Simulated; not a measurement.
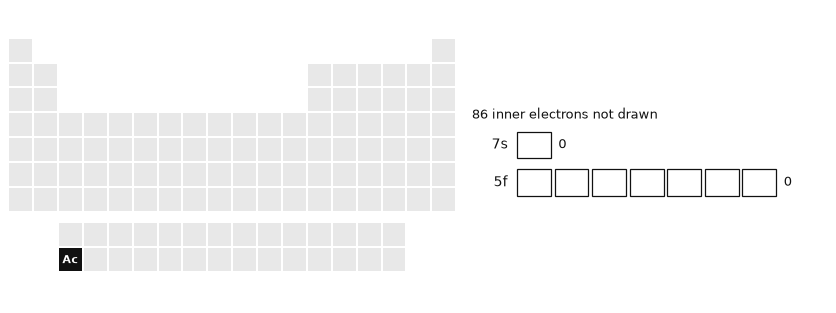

Fig. 1: Left, the place of actinium in the periodic table; right, the outer shells as the input fills them: a box for each of the 2l + 1 orbitals, shaded by the share of the shell that is filled, with the electron count at the right.

Run report: Ac³⁺, atomic calculation

Ac³⁺ (Z = 89, 86 electrons) in the configuration [Rn]. Computed at this level: Dirac Kohn-Sham, PBE, spin-unpolarised, spherical densities, point nucleus (the in-house radial solver).

### Input file
```
Z 89
configuration [Rn] 7s0 5f0
relativity Dirac
functional pbe,pbe
spin unpolarised
j_filling energy
nucleus point
c 137.035999084
```

Energies in input and log are in hartree, lengths in bohr.

Hardware: 1 thread of AMD EPYC, 163 GiB of memory available, shared host.

The run was one of a batch that the task file lists, launched with:
```bash
python <driver script> task.json out
```

### Log
```
1s1/2   1   2.0000       -3928.98424063
2s1/2   1   2.0000        -725.17167194
2p1/2   1   2.0000        -698.35950479
2p3/2   1   4.0000        -578.87155823
3s1/2   1   2.0000        -181.39318032
3p1/2   1   2.0000        -169.25820131
3p3/2   1   4.0000        -141.97258567
3d3/2   1   4.0000        -122.59373293
3d5/2   1   6.0000        -116.96802669
4s1/2   1   2.0000         -45.66669302
4p1/2   1   2.0000         -40.26397476
4p3/2   1   4.0000         -33.27459924
4d3/2   1   4.0000         -24.62178639
4d5/2   1   6.0000         -23.32682866
4f5/2   1   6.0000         -11.98933498
4f7/2   1   8.0000         -11.66318489
5s1/2   1   2.0000         -10.41694461
5p1/2   1   2.0000          -8.38646322
5p3/2   1   4.0000          -6.81862200
5d3/2   1   4.0000          -3.86575691
5d5/2   1   6.0000          -3.63867976
6s1/2   1   2.0000          -2.27389636
6p1/2   1   2.0000          -1.70397070
6p3/2   1   4.0000          -1.44524555
7s1/2   1   0.0000          -0.74800674
5f5/2   1   0.0000          -0.77429506
5f7/2   1   0.0000          -0.75523995
Etot -25784.813650413624
Ekin 31102.110132115275
Encl -66054.35585075125
Eh 9617.409479910115
Exc -449.97741168776287
err 1.48757599733741e-09
it 15
```

### Orbitals

| orbital | occupation | energy (eV) | ⟨r⟩ (bohr) | outer maximum (bohr) |
| --- | --- | --- | --- | --- |
| 1s | 2 | −106913.1 | 0.01432 | 0.00860 |
| 2s | 2 | −19732.9 | 0.05941 | 0.0510 |
| 2p1/2 | 2 | −19003.3 | 0.04832 | 0.0367 |
| 2p3/2 | 4 | −15751.9 | 0.05815 | 0.0453 |
| 3s | 2 | −4936.0 | 0.1545 | 0.144 |
| 3p1/2 | 2 | −4605.8 | 0.1455 | 0.133 |
| 3p3/2 | 4 | −3863.3 | 0.1632 | 0.150 |
| 3d3/2 | 4 | −3335.9 | 0.1410 | 0.116 |
| 3d5/2 | 6 | −3182.9 | 0.1463 | 0.121 |
| 4s | 2 | −1242.7 | 0.3374 | 0.321 |
| 4p1/2 | 2 | −1095.6 | 0.3365 | 0.317 |
| 4p3/2 | 4 | −905.448 | 0.3724 | 0.351 |
| 4d3/2 | 4 | −669.993 | 0.3710 | 0.339 |
| 4d5/2 | 6 | −634.755 | 0.3819 | 0.349 |
| 4f5/2 | 6 | −326.246 | 0.3761 | 0.300 |
| 4f7/2 | 8 | −317.371 | 0.3817 | 0.304 |
| 5s | 2 | −283.460 | 0.7147 | 0.675 |
| 5p1/2 | 2 | −228.207 | 0.7479 | 0.698 |
| 5p3/2 | 4 | −185.544 | 0.8278 | 0.770 |
| 5d3/2 | 4 | −105.193 | 0.9443 | 0.844 |
| 5d5/2 | 6 | −99.014 | 0.9737 | 0.868 |
| 6s | 2 | −61.876 | 1.591 | 1.46 |
| 6p1/2 | 2 | −46.367 | 1.778 | 1.61 |
| 6p3/2 | 4 | −39.327 | 1.984 | 1.79 |
| 5f5/2 | 0 | −21.070 | 1.683 | 1.23 |
| 5f7/2 | 0 | −20.551 | 1.722 | 1.26 |
| 7s | 0 | −20.354 | 3.482 | 3.28 |

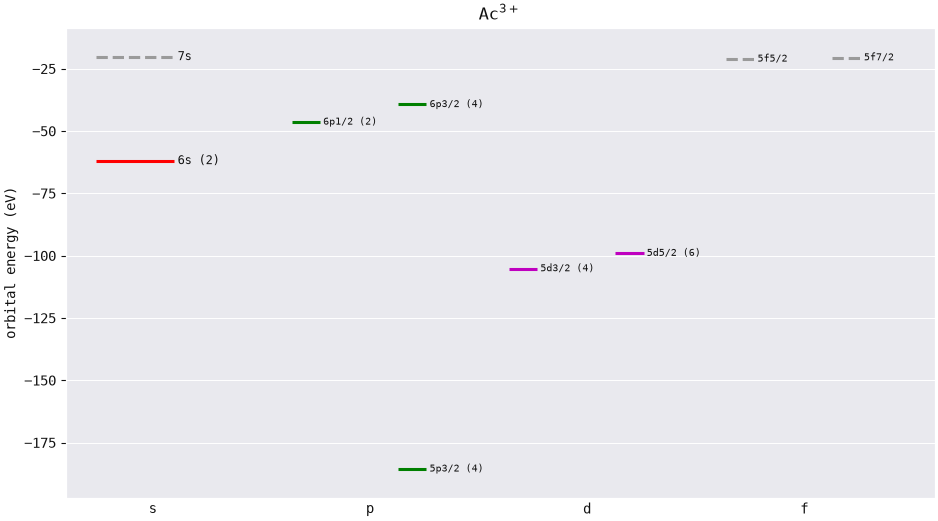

Fig. 2: The outer levels are drawn by angular momentum (occupations in brackets, the lower j at the left of each column, empty levels dashed). The highest occupied level is 6p3/2 at −39.3 eV. From the top down the occupied levels run 6p3/2 (−39.3 eV), 6p1/2 (−46.4 eV), 6s (−61.9 eV), 5d5/2 (−99.0 eV), 5d3/2 (−105.2 eV), 5p3/2 (−185.5 eV). The lowest empty level drawn is 5f5/2 at −21.1 eV. Spin-orbit splittings: 5f 0.519 eV, 6p 7.04 eV, 5d 6.18 eV. The semi-empirical ionisation energy (NIST) is 44.8 eV; minus the highest level, 39.3 eV, lies 12 % below it, as is usual for a semilocal functional, whose potential decays too fast.

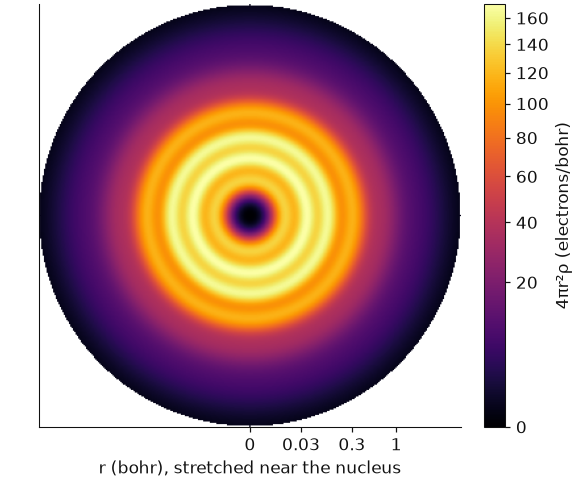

Fig. 3: The radial density 4πr²ρ as a disc about the nucleus, with the radius drawn as r to the power 0.3. There are 4 maxima, at r = 0.00932, 0.0440, 0.123 and 0.308 bohr, parted by minima at 0.0190, 0.0783 and 0.220 bohr, inside which lie 2.1, 11.0 and 30.1 electrons. The configuration has 6 principal shells, so not every shell has a maximum of its own.

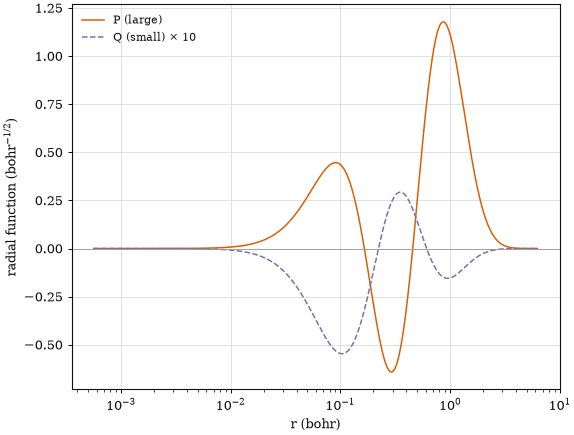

Fig. 4: The large and small radial components of one occupied spinor. It is 5d5/2. The spinor has κ = −3: the large component has l = 2 and 2 radial nodes (r = 0.166 and 0.458 bohr), the small one has l = 3. The small component carries 0.058 % of the norm; ⟨r⟩ = 0.974 bohr and the eigenvalue is −99.0 eV. The nodes of P give n − l − 1 and its extent picks the shell; Q has as many nodes as P for κ < 0 and one more for κ > 0.

### Key numbers

| quantity | value |
| --- | --- |
| outcome | converged |
| total energy | −25784.8137 hartree |
| kinetic energy | 31102.1101 hartree |
| electron–nucleus energy | −66054.3559 hartree |
| Hartree energy | 9617.4095 hartree |
| exchange–correlation energy | −449.977412 hartree |
| radius at density 0.001 e/bohr³ | 3.70 bohr |
| SCF iterations | 15 |

Timing: the run behind this needed 0.19 s of wall time on one thread of AMD EPYC 7R43. The machine was shared, so the time is rough.
